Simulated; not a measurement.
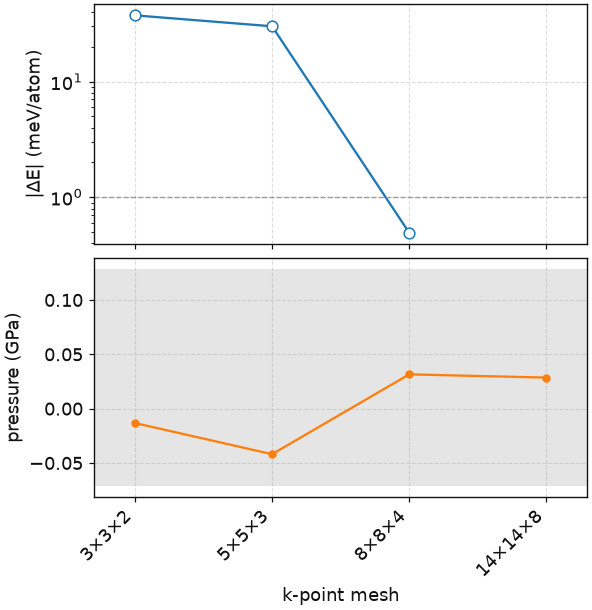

One cell, run at 4 values of the k-point mesh.
The run: Na (P6_3/mmc, 2 atoms in the cell), by DFT, PBE, PAW with the program's default frozen-core files, scalar-relativistic; cutoff 420 eV, Fermi–Dirac smearing of 0.05 eV.
ΔE is the free energy less its value at the densest setting, 14×14×8.
Dashed lines or grey bands mark the tolerance: 1 meV/atom and 0.1 GPa.
On logarithmic panels, open markers lie below the reference value and filled ones above.

### From which setting is the free energy converged to 1 meV/atom?

The free energy is within 1 meV/atom of the densest setting's value from 8×8×4 on. It is off by 37 meV/atom at 3×3×2 and 30 meV/atom at 5×5×3 (always below it).

### How does the pressure behave (tolerance 0.1 GPa)?

The pressure is within 0.1 GPa of the densest setting's value at every setting shown, 3×3×2 included. The largest deviation is 0.07 GPa.

Run times: 4 timed runs behind this (inputs of 2 atoms) needed 0.94 to 5 s of wall time each, on one thread (processor not recorded). The program was a development build.
